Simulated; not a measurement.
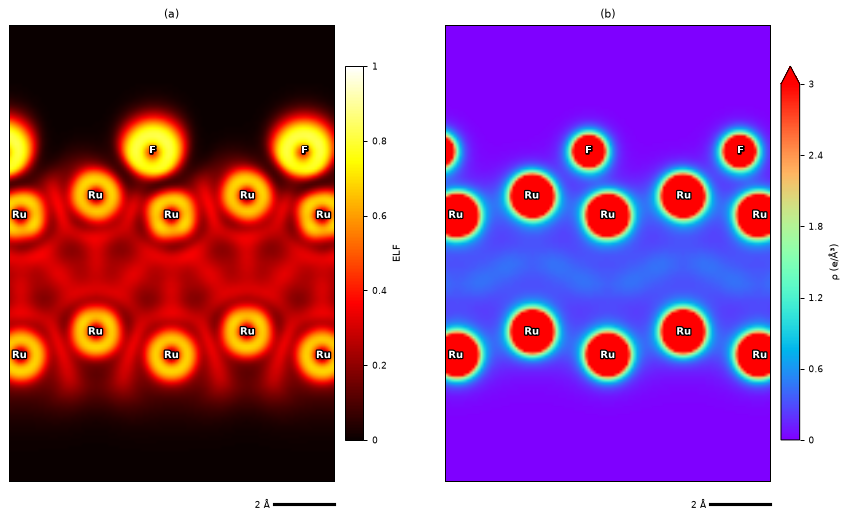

*Ru$_{6}$F (slab). (a) ELF; (b) valence electron density on the (11̄0) plane of the calculation cell, a cut from vacuum to vacuum.*

Not relaxed (largest force 1.7 eV/Å); the program warned that a starting moment wasn't kept; spin-polarised, but the moments vanished.

The calculation used DFT PBE, scalar-relativistic, plane waves, PAW.

The density is the valence pseudo-density of a PAW calculation; it isn't the true density close to the nuclei.

```yaml
crystal:
  lattice:
    - [2.72003, 0.00000, 0.00000]
    - [0.00000, 4.29677, 0.00000]
    - [0.00000, 0.00000, 22.33845]
  atoms:
    - { symbol: Ru, position: [0.00000, 0.75000, 0.17906] }
    - { symbol: Ru, position: [0.50000, 0.25000, 0.21421] }
    - { symbol: Ru, position: [0.50000, 0.75000, 0.28451] }
    - { symbol: Ru, position: [0.00000, 0.25000, 0.31787] }
    - { symbol: Ru, position: [0.00000, 0.75000, 0.38888] }
    - { symbol: Ru, position: [0.50000, 0.25000, 0.41804] }
    - { symbol: F, position: [0.87500, 0.62500, 0.48564] }
```

**Interpret the plot.**

Atoms in the plane: Ru and F. Ru–F (2.25 Å): ρ at the midpoint is about 0.42 e/Å³; the ELF peaks at about 0.80 in the valence shell of F, 0.6 Å from its nucleus, and drops to about 0.10 between the two atoms: no shared electron pair shows on this line. Ru–Ru (2.62 Å): ρ at the midpoint is about 0.46 e/Å³; the ELF is about 0.35 at the midpoint. Ru–F (2.43 Å): ρ at the midpoint is about 0.29 e/Å³; the ELF is about 0.10 at the midpoint (no shared electron pair shows on this line). Ru–Ru (2.66 Å): the density is about 0.42 e/Å³ at the midpoint; the ELF is about 0.35 at the midpoint. The density dies away to nearly zero in the vacuum. The features right at Ru lie inside the PAW spheres, where the map follows smoothed inner orbitals and isn't to be read closely.

**Metal or insulator at this level of theory?**

It is gapless in this calculation (a metal or semimetal).

Time and hardware: the PBE single point behind this (7 atoms in its input) took 2.1 min of wall time on one thread of Intel Xeon 6975P-C (Granite Rapids), with a peak memory of 0.95 GiB. The command was `dft run input.yaml --threads 1 --pin off --max-ram 3072MiB --backend cpu --events-out ev --progress --plain --runs-dir out`. The host was shared, and the program was a development build.
